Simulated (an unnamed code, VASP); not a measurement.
## P3Ir: VASP beside the unnamed code

One calculation is typed for both programs; each brings its own data sets and cutoff. How far apart do they land? The cell is taken from a series of runs on this material, whose earlier steps may have relaxed or scaled it; both programs get it as it stands.

Method: plane waves, with VASP 6.6.1 beside it; single point at PBEsol, single point at r2SCAN and single point at r2SCAN with rVV10, in the unnamed code.

### 1. The structure

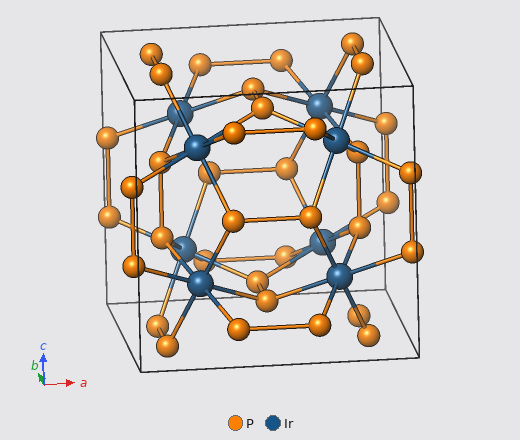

Start, viewed slightly off an axis; phosphorus orange, iridium blue. This picture shows the conventional cell, with its axes. Some periodic images of atoms are drawn too.

As a file:

```cif
data_structure
_symmetry_space_group_name_H-M 'Im-3'
_symmetry_Int_Tables_number 204
_cell_length_a 8.0437
_cell_length_b 8.0437
_cell_length_c 8.0437
_cell_angle_alpha 90.000
_cell_angle_beta 90.000
_cell_angle_gamma 90.000
_cell_volume 520.43
loop_
_atom_site_label
_atom_site_type_symbol
_atom_site_symmetry_multiplicity
_atom_site_Wyckoff_symbol
_atom_site_fract_x
_atom_site_fract_y
_atom_site_fract_z
_atom_site_occupancy
P1 P 24 g 0.64545 0.00000 0.13884 1
Ir1 Ir 8 c 0.75000 0.25000 0.25000 1
```

### 2. The unnamed code: single point, PBEsol

The unnamed code runs on its default PAW (the set named soft_2) files.

With cell and atoms fixed, the geometry can't cause a difference; cores, projectors, grids and the points listed under the comparison can.

input.yaml reads:

```yaml
crystal:
  lattice:
    - [-4.0218373242, 4.0218373242, 4.0218373242]
    - [4.0218373242, -4.0218373242, 4.0218373242]
    - [4.0218373242, 4.0218373242, -4.0218373242]
  atoms:
    - { symbol: P, position: [0.138836, 0.78429021, 0.64545421] }
    - { symbol: P, position: [0.138836, 0.49338179, 0.35454579] }
    - { symbol: P, position: [0.861164, 0.50661821, 0.64545421] }
    - { symbol: P, position: [0.35454579, 0.138836, 0.49338179] }
    - { symbol: P, position: [0.861164, 0.21570979, 0.35454579] }
    - { symbol: P, position: [0.64545421, 0.138836, 0.78429021] }
    - { symbol: P, position: [0.50661821, 0.64545421, 0.861164] }
    - { symbol: P, position: [0.64545421, 0.861164, 0.50661821] }
    - { symbol: P, position: [0.49338179, 0.35454579, 0.138836] }
    - { symbol: P, position: [0.35454579, 0.861164, 0.21570979] }
    - { symbol: P, position: [0.21570979, 0.35454579, 0.861164] }
    - { symbol: P, position: [0.78429021, 0.64545421, 0.138836] }
    - { symbol: Ir, position: [0.5, 0.0, 0.0] }
    - { symbol: Ir, position: [0.5, 0.5, 0.5] }
    - { symbol: Ir, position: [0.0, 0.5, 0.0] }
    - { symbol: Ir, position: [0.0, 0.0, 0.5] }
kpoints:
  mp_grid: { grid: [4, 4, 4] }
hamiltonian:
  xc: pbesol
scf:
  occupations: { method: gaussian, width: 0.1 }
output:
  forces: true
  stress: true
  eigenvalues: true
```

Command:

```bash
$ dft run input.yaml --threads 4 --pin off --max-ram 16384MiB --backend cpu --events-out ev --progress --plain --runs-dir out
```

Numbers of over 12 decimals in the logs are rounded to 6 here.

The program printed:

```text
Engine: dft, x86_64-unknown-linux-gnu
Pseudopotentials: kind: paw
Pseudopotential: P, paw, valence charge 5, recommended cutoff 420 eV (normal), P.paw
Pseudopotential: Ir, paw, valence charge 17, recommended cutoff 420 eV (normal), Ir.paw
Functional definition: PBEsol
  exchange = pbesol_x
  correlation = pbesol_c
Crystal: 16 atoms, lattice volume = 260.216 Å³
Basis set: ecut = 420 eV, 5089 PW (Γ), exchange–correlation on 96×96×96 points (8 copies of the dense FFT grid, shifted against one another)
Bands: 80, of which v1, the nominal top of the filled ones, is band 64 counted from 1 (63 counted from 0)
Symmetry: 24 space group operations
Space group: Im-3 (ITA 204), of the structure as read, at distance tolerance 6.4e-5 Å
k-points: 8 of 64
Non-local potential: P, projectors of the file, l = 0: 2, l = 1: 2, l = 2: 2
Non-local potential: Ir, projectors of the file, l = 0: 3, l = 1: 2, l = 2: 2, l = 3: 1
PAW form: soft (Blöchl's): semilocal exchange-correlation on the pseudo side does not see the compensation charge
PAW frozen core: P, regenerated for the run's functional, and the local potential with it (the file was generated under x = pbe(κ = 0.804, μ = 0.219515), c = pbe(β = 0.066725))
PAW frozen core: Ir, regenerated for the run's functional, and the local potential with it (the file was generated under x = pbe(κ = 0.804, μ = 0.219515), c = pbe(β = 0.066725))
PAW one-centre angular grid: P, 110 points (default); XC on 64 Gauss nodes
PAW one-centre angular grid: Ir, 590 points (default); XC on 64 Gauss nodes
Initial density: superposition of atomic densities (neutral atoms: chi_scale 0, normalization atom), corrected by the library's trained network
Initial wavefunctions: pseudopotential atomic-orbital guess
Functional: x = pbesol(κ = 0.804, μ = 0.123457), c = pbesol(β = 0.046)
SCF iter   1: F=—  HF=-56088.141215 eV  |F-HF|=—  |Δ(HF+E_count)|=         —  Δρ=3.44e-3  dr2=2.65e-2  ethr=1.77e-3  ⟨swp⟩=10.0  Hψ=3150  notcnv=0
preconditioner: auto → Resta (q_TF=auto, 2.424 Å⁻¹)  ε∞=7.9  [insulator: Δε(μ)=1.037 eV  Ē_g=8.615 eV  σ=0.100 eV  W_gap=0.58  n_scr=54 (ndim 8)  ℏωp=22.6 eV  f_vac=0.032  D(μ)=0.71/eV (n_scr^D=0)  ε∞_Penn≈7.9]
SCF iter   2: F=—  HF=-56088.137165 eV  |F-HF|=—  |Δ(HF+E_count)|=   4.05e-3  Δρ=2.12e-3  dr2=1.02e-2  ethr=2.07e-5  ⟨swp⟩=2.0  Hψ=1093  notcnv=0
SCF iter   3: F=—  HF=-56088.135914 eV  |F-HF|=—  |Δ(HF+E_count)|=   1.25e-3  Δρ=7.37e-4  dr2=2.20e-3  ethr=8.01e-6  ⟨swp⟩=2.0  Hψ=964  notcnv=0
automatic band count: iteration 3 solves 78 bands in place of 80: the levels show a gap, and the empty bands left out lie too high to hold charge; the band table lists the bands solved (type scf.n_extra_bands for more)
SCF iter   4: F=—  HF=-56088.135636 eV  |F-HF|=—  |Δ(HF+E_count)|=   2.79e-4  Δρ=2.59e-4  dr2=1.96e-4  ethr=1.72e-6  ⟨swp⟩=2.0  Hψ=845  notcnv=0
SCF iter   5: F=—  HF=-56088.135715 eV  |F-HF|=—  |Δ(HF+E_count)|=   7.95e-5  Δρ=1.39e-4  dr2=6.22e-5  ethr=1.53e-7  ⟨swp⟩=2.0  Hψ=873  notcnv=0
SCF iter   6: F=—  HF=-56088.135559 eV  |F-HF|=—  |Δ(HF+E_count)|=   1.56e-4  Δρ=3.46e-5  dr2=7.19e-6  ethr=4.86e-8  ⟨swp⟩=2.0  Hψ=930  notcnv=0
SCF iter   7: F=—  HF=-56088.135585 eV  |F-HF|=—  |Δ(HF+E_count)|=   2.61e-5  Δρ=1.40e-5  dr2=1.36e-6  ethr=5.62e-9  ⟨swp⟩=3.0  Hψ=1002  notcnv=0
SCF iter   8: F=-56088.135588 eV  HF=-56088.135588 eV  |F-HF|=1.09e-8  |Δ(HF+E_count)|=   2.69e-6  Δρ=1.84e-6  dr2=2.04e-8  ethr=7.81e-11  ⟨swp⟩=9.1  Hψ=3268  notcnv=0
SCF 1 converged in 8 iterations: F = -56088.135588 eV  dr2 = 2.04e-8
  greatest PAW one-centre occupation: 1.000 electrons in one spin orbital (limit 2), on the Ir atom at site 14 (counted from 0), in its partial waves of l = 0
SCF converged after 8 iterations
Free energy (F): -56088.135588 eV
Harris-Foulkes:  -56088.135588 eV  (|F-HF|=1.09e-8)
Internal energy: -56088.132027 eV  (E = F + TS)
E sigma→0 (E₀):  -56088.133807 eV
Entropy (-TS):   -0.003561 eV (-0.223 meV/atom)
Fermi energy:    13.030492 eV
--- Per-component energies (eV) ---
  E_band       = -914.114926
  E_kinetic    = 3355.284027
  E_local      = -9478.773927  (includes V_loc(G=0)·N_el)
  E_nonlocal   = 700.824150
  E_hartree    = 3740.745123
  E_xc         = -1810.535656
  E_vxc        = -1943.831523  (∫ρ·V_xc dr)
  E_paw        = -43003.341397  (= ΣΔE_a)
  E_vpaw       = -1029.116551  (= ΣTr[D̂ρ^β])
  E_aug_tail   = 0.000283  (compensation charges beyond the density's cutoff)
  E_ewald      = -9593.948922
  E_core_change = 1.614292  (= ΣΔE_core)
  E_smearing   = -0.003561  (= −TS)
  E_closure    = -0.000000  (closes the sum)
  Σ components = -56088.135588   (vs F -56088.135588, Δ=0.00e0)
--- Forces (eV/Å), atoms counted from 1 ---
  atom   1  P      0.06216118     0.00000000     0.27419379
  atom   2  P     -0.06216118    -0.00000000     0.27419379
  atom   3  P      0.06216118    -0.00000000    -0.27419379
  atom   4  P      0.27419379    -0.06216118    -0.00000000
  atom   5  P     -0.06216118    -0.00000000    -0.27419379
  atom   6  P      0.27419379     0.06216118    -0.00000000
  atom   7  P      0.00000000    -0.27419379     0.06216118
  atom   8  P     -0.27419379     0.06216118    -0.00000000
  atom   9  P     -0.00000000     0.27419379    -0.06216118
  atom  10  P     -0.27419379    -0.06216118     0.00000000
  atom  11  P      0.00000000    -0.27419379    -0.06216118
  atom  12  P     -0.00000000     0.27419379     0.06216118
  atom  13  Ir     0.00000000    -0.00000000     0.00000000
  atom  14  Ir     0.00000000    -0.00000000    -0.00000000
  atom  15  Ir     0.00000000    -0.00000000     0.00000000
  atom  16  Ir     0.00000000    -0.00000000    -0.00000000
  max |Σ_I F_I| component: 1.11e-16 eV/Å
--- Stress (GPa, compression-positive) ---
       -2.399477      -0.000000      -0.000000
       -0.000000      -2.399477       0.000000
        0.000000       0.000000      -2.399477
  P = ⅓ Tr σ = -2.3995 GPa (-23.995 kbar)
--- Band table (eV; the first three rows and the last of 8) ---
  k-point 0: bands = [... 60 lower, 11.0691, 11.4054, 11.4054, 13.0467, 13.4162, 13.4162, 13.5001, 13.5001, ... 10 higher]
  k-point 1: bands = [... 60 lower, 10.6744, 10.7858, 10.8674, 12.0068, 13.1474, 13.5400, 13.6529, 13.8081, ... 10 higher]
  k-point 2: bands = [... 60 lower, 10.6218, 10.6997, 11.2827, 11.3557, 13.3231, 13.5074, 13.8523, 14.2391, ... 10 higher]
  k-point 7: bands = [... 60 lower, 9.8753, 10.5116, 10.5116, 10.5116, 13.3655, 13.3655, 13.3655, 14.7884, ... 10 higher]
```

Wall time 3.6 s (4 threads of Intel Xeon 6975P-C (Granite Rapids), shared host); peak memory 0.84 GiB.

In the SCF lines HF is the Harris–Foulkes energy and dr2 the Hartree energy of the density residual, in eV; the loop may stop once dr2 is under the threshold and the program's other checks hold. Hψ counts applications of the Hamiltonian.

The run ends at a pressure of -2.40 GPa, with forces up to 0.28 eV/Å.

### 3. VASP: single point, PBEsol

The same cell, functional, mesh and smearing now go to VASP, with its own data sets and cutoff.

Lines of VASP's logs that name or quote its potential files are left out.

INCAR reads:

```
SYSTEM = P3Ir
PREC = Accurate
ENCUT = 400
EDIFF = 1E-06
NELM = 100
ISMEAR = 0
SIGMA = 0.1
LREAL = .FALSE.
ALGO = Normal
GGA = PS
NBANDS = 64
LASPH = .TRUE.
LORBIT = 11
LWAVE = .FALSE.
LCHARG = .FALSE.
KPAR = 4
ISIF = 2
```

POSCAR reads:

```
P3Ir
1.0
   -4.0218373242      4.0218373242      4.0218373242
    4.0218373242     -4.0218373242      4.0218373242
    4.0218373242      4.0218373242     -4.0218373242
P Ir
12 4
Direct
    0.1388360000      0.7842902100      0.6454542100
    0.1388360000      0.4933817900      0.3545457900
    0.8611640000      0.5066182100      0.6454542100
    0.3545457900      0.1388360000      0.4933817900
    0.8611640000      0.2157097900      0.3545457900
    0.6454542100      0.1388360000      0.7842902100
    0.5066182100      0.6454542100      0.8611640000
    0.6454542100      0.8611640000      0.5066182100
    0.4933817900      0.3545457900      0.1388360000
    0.3545457900      0.8611640000      0.2157097900
    0.2157097900      0.3545457900      0.8611640000
    0.7842902100      0.6454542100      0.1388360000
    0.5000000000      0.0000000000      0.0000000000
    0.5000000000      0.5000000000      0.5000000000
    0.0000000000      0.5000000000      0.0000000000
    0.0000000000      0.0000000000      0.5000000000
```

KPOINTS reads:

```
Automatic mesh
0
Gamma
4 4 4
0 0 0
```

PAW data sets: P and Ir (PBE family, release 64).

Command:

```bash
$ mpirun -np 4 vasp_std
```

The program printed:

```text
[banner, memory and clock lines left out]
running    4 mpi-ranks, on    1 nodes
 distrk:  each k-point on    1 cores,    4 groups
 distr:  one band on    1 cores,    1 groups

 POSCAR found type information on POSCAR P Ir
 POSCAR found :  2 types and      16 ions
|                                                                             |
|               ----> ADVICE to this user running VASP <----                  |
|                                                                             |
|     You enforced a specific xc type in the INCAR file but a different       |
|     [... a line on the potential file left out ...]
|     I HOPE YOU KNOW WHAT YOU ARE DOING!                                     |
|                                                                             |

 LDA part: xc-table for (Slater+PW92), standard interpolation
 POSCAR, INCAR and KPOINTS ok, starting setup
 FFT: planning ... GRIDC
 FFT: planning ... GRID_SOFT
 FFT: planning ... GRID
 WAVECAR not read
 entering main loop
       N       E                     dE             d eps       ncg     rms          rms(c)
DAV:   1     0.551871151722E+03    0.55187E+03   -0.34469E+04  1024   0.110E+03
DAV:   2    -0.612414604573E+02   -0.61311E+03   -0.56583E+03  1056   0.298E+02
DAV:   3    -0.121378838295E+03   -0.60137E+02   -0.57969E+02  1368   0.883E+01
DAV:   4    -0.123572180833E+03   -0.21933E+01   -0.21724E+01  1280   0.191E+01
DAV:   5    -0.123675714047E+03   -0.10353E+00   -0.10333E+00  1408   0.374E+00    0.368E+01
DAV:   6    -0.120958827527E+03    0.27169E+01   -0.16792E+01  1536   0.263E+01    0.113E+01
DAV:   7    -0.120144339305E+03    0.81449E+00   -0.49105E+00  1472   0.153E+01    0.101E+01
DAV:   8    -0.119855384632E+03    0.28895E+00   -0.63989E-01  1344   0.489E+00    0.854E-01
DAV:   9    -0.119848345017E+03    0.70396E-02   -0.11653E-01  1568   0.179E+00    0.374E-01
DAV:  10    -0.119848405233E+03   -0.60217E-04   -0.15054E-02  1392   0.707E-01    0.202E-01
DAV:  11    -0.119849475626E+03   -0.10704E-02   -0.15360E-03  1248   0.213E-01    0.418E-02
DAV:  12    -0.119849665199E+03   -0.18957E-03   -0.43232E-04  1232   0.124E-01    0.328E-02
DAV:  13    -0.119849742012E+03   -0.76813E-04   -0.13273E-04  1232   0.353E-02    0.184E-02
DAV:  14    -0.119849750070E+03   -0.80581E-05   -0.61592E-05  1376   0.437E-02    0.956E-03
DAV:  15    -0.119849749953E+03    0.11745E-06   -0.11448E-05  1304   0.219E-02    0.348E-03
DAV:  16    -0.119849749923E+03    0.29827E-07   -0.61675E-07   800   0.456E-03
   1 F= -.11984975E+03 E0= -.11984790E+03  d E =-.369242E-02
```

OUTCAR, selected parts (step 3):

```text
ion  position               nearest neighbor table
   1  0.139  0.784  0.645-   3 2.23   2 2.34  16 2.36  13 2.36
   2  0.139  0.493  0.355-   5 2.23   1 2.34  14 2.36  15 2.36
   3  0.861  0.507  0.645-   1 2.23   5 2.34  14 2.36  15 2.36
   4  0.355  0.139  0.493-  10 2.23   6 2.34  14 2.36  16 2.36
   5  0.861  0.216  0.355-   2 2.23   3 2.34  16 2.36  13 2.36
   6  0.645  0.139  0.784-   8 2.23   4 2.34  13 2.36  15 2.36
   7  0.507  0.645  0.861-  12 2.23  11 2.34  13 2.36  14 2.36
   8  0.645  0.861  0.507-   6 2.23  10 2.34  14 2.36  16 2.36
   9  0.493  0.355  0.139-  11 2.23  12 2.34  13 2.36  14 2.36
  10  0.355  0.861  0.216-   4 2.23   8 2.34  13 2.36  15 2.36
  11  0.216  0.355  0.861-   9 2.23   7 2.34  15 2.36  16 2.36
  12  0.784  0.645  0.139-   7 2.23   9 2.34  15 2.36  16 2.36
  13  0.500  0.000  0.000-   6 2.36  10 2.36   9 2.36   7 2.36   1 2.36   5 2.36
  14  0.500  0.500  0.500-   2 2.36   3 2.36   4 2.36   7 2.36   8 2.36   9 2.36
  15  0.000  0.500  0.000-  11 2.36  12 2.36   2 2.36   3 2.36   6 2.36  10 2.36
  16  0.000  0.000  0.500-   1 2.36   5 2.36   4 2.36   8 2.36  11 2.36  12 2.36

  LATTYP: Found a body centered cubic cell.
 ALAT       =     8.0436746484

 Subroutine GETGRP returns: Found 24 space group operations
 (whereof 24 operations were pure point group operations)

The static configuration has the point symmetry T_h .

 Found      8 irreducible k-points:

   k-points           NKPTS =      8   k-points in BZ     NKDIM =      8   number of bands    NBANDS=     64

   dimension x,y,z NGX =    48 NGY =   48 NGZ =   48
   dimension x,y,z NGXF=    96 NGYF=   96 NGZF=   96

   ENCUT  =  400.0 eV  29.40 Ry    5.42 a.u.  11.36 11.36 11.36*2*pi/ulx,y,z

   NELECT =      96.0000    total number of electrons

 k-points in reciprocal lattice and weights: Automatic mesh
   0.00000000  0.00000000  0.00000000       0.016
   0.25000000  0.00000000  0.00000000       0.188
   0.50000000  0.00000000  0.00000000       0.094
   0.25000000  0.25000000  0.00000000       0.375
   0.25000000  0.25000000  0.25000000       0.031
  -0.25000000  0.25000000  0.25000000       0.094
   0.50000000  0.50000000  0.25000000       0.188
   0.50000000  0.50000000  0.50000000       0.016

 average (electrostatic) potential at core
       1 -81.1501       2 -81.1501       3 -81.1501       4 -81.1501       5 -81.1501
       6 -81.1501       7 -81.1501       8 -81.1501       9 -81.1501      10 -81.1501
      11 -81.1501      12 -81.1501      13 -50.5852      14 -50.5852      15 -50.5852
      16 -50.5852

 E-fermi :   8.7753

 k-point     1 :       0.0000    0.0000    0.0000
  band No.  band energies     occupation
    ...
     44       6.2107      2.00000
     45       6.8184      2.00000
     46       7.1420      2.00000
     47       7.1420      2.00000
     48       8.7996      0.73057
     49       9.1517      0.00000
     50       9.1517      0.00000
     51       9.2602      0.00000
     52       9.2602      0.00000
     53       9.2602      0.00000
    ...

 k-point     2 :       0.2500    0.0000    0.0000
  band No.  band energies     occupation
    ...
     44       6.3071      2.00000
     45       6.4133      2.00000
     46       6.5349      2.00000
     47       6.6055      2.00000
     48       7.7540      2.00000
     49       8.8897      0.10574
     50       9.2840      0.00000
     51       9.4056      0.00000
     52       9.5652      0.00000
     53       9.8887      0.00000
    ...

 k-point     3 :       0.5000    0.0000    0.0000
  band No.  band energies     occupation
    ...
     44       6.1356      2.00000
     45       6.3647      2.00000
     46       6.4421      2.00000
     47       7.0241      2.00000
     48       7.0978      2.00000
     49       9.0685      0.00003
     50       9.2634      0.00000
     51       9.5966      0.00000
     52       9.9783      0.00000
     53      10.0161      0.00000
    ...

  Total       -3.3353892     -3.3353892     -3.3353892     -0.0000000      0.0000000      0.0000000
  in kB      -20.5363664    -20.5363664    -20.5363664     -0.0000000      0.0000000      0.0000000
  external PRESSURE =     -20.5363664 kB  Pullay stress =       0.0000000 kB

  energy-cutoff  :      400.00
  volume of cell :      260.22
      direct lattice vectors                 reciprocal lattice vectors
    -4.021837324  4.021837324  4.021837324     0.000000000  0.124321289  0.124321289
     4.021837324 -4.021837324  4.021837324     0.124321289  0.000000000  0.124321289
     4.021837324  4.021837324 -4.021837324     0.124321289  0.124321289  0.000000000

 POSITION                                       TOTAL-FORCE (eV/Angst)
 -----------------------------------------------------------------------------------
      5.19182     -0.00000      1.11675         0.042639      0.000000      0.242741
      2.85185      0.00000      1.11675        -0.042639      0.000000      0.242741
      1.16999      4.02184      2.90509         0.042639      0.000000     -0.242741
      1.11675      2.85185      0.00000         0.242741     -0.042639      0.000000
     -1.16999      4.02184      2.90509        -0.042639      0.000000     -0.242741
      1.11675      5.19182     -0.00000         0.242741      0.042639      0.000000
      4.02184      2.90509      1.16999        -0.000000     -0.242741      0.042639
      2.90509      1.16999      4.02184        -0.242741      0.042639      0.000000
      0.00000      1.11675      2.85185        -0.000000      0.242741     -0.042639
      2.90509     -1.16999      4.02184        -0.242741     -0.042639      0.000000
      4.02184      2.90509     -1.16999        -0.000000     -0.242741     -0.042639
     -0.00000      1.11675      5.19182        -0.000000      0.242741      0.042639
     -2.01092      2.01092      2.01092        -0.000000      0.000000      0.000000
      2.01092      2.01092      2.01092        -0.000000      0.000000      0.000000
      2.01092     -2.01092      2.01092        -0.000000      0.000000      0.000000
      2.01092      2.01092     -2.01092        -0.000000      0.000000      0.000000
 -----------------------------------------------------------------------------------
    total drift:                                0.000000      0.000000     -0.000000

  FREE ENERGIE OF THE ION-ELECTRON SYSTEM (eV)
  ---------------------------------------------------
  free  energy   TOTEN  =      -119.8497499230 eV

  energy  without entropy=     -119.8460575025  energy(sigma->0) =     -119.84790371

 total charge
# of ion       s       p       d       tot
------------------------------------------
    1        1.031   1.411   0.000   2.442
    2        1.031   1.411   0.000   2.442
    3        1.031   1.411   0.000   2.442
    4        1.031   1.411   0.000   2.442
    5        1.031   1.411   0.000   2.442
    6        1.031   1.411   0.000   2.442
    7        1.031   1.411   0.000   2.442
    8        1.031   1.411   0.000   2.442
    9        1.031   1.411   0.000   2.442
   10        1.031   1.411   0.000   2.442
   11        1.031   1.411   0.000   2.442
   12        1.031   1.411   0.000   2.442
   13        0.710   0.896   7.169   8.775
   14        0.710   0.896   7.169   8.775
   15        0.710   0.896   7.169   8.775
   16        0.710   0.896   7.169   8.775
--------------------------------------------------
tot         15.211  20.519  28.676  64.406

[... 3 further parts left out ...]
```

The gap is read on the k-mesh alone, so it is an upper bound where the band edges lie off the mesh. The gap is under twice the smearing width, so the edge states are partly filled and the run can't tell a small gap from a semimetal.

(Part 1 of 2 ends here.)

[Lines on the potential files, build, host, timing and source positions are cut from VASP's logs without a mark.]

[Logs are printed without paths, hosts, clocks, repeated set-up lines and the standing remarks that a program may print on its own settings, such as how far it seeks lower states.]

[Hosts, paths, dates, database ids (printed as entryN), source tags and the programs' standing remarks are cut or masked in the printed files.]
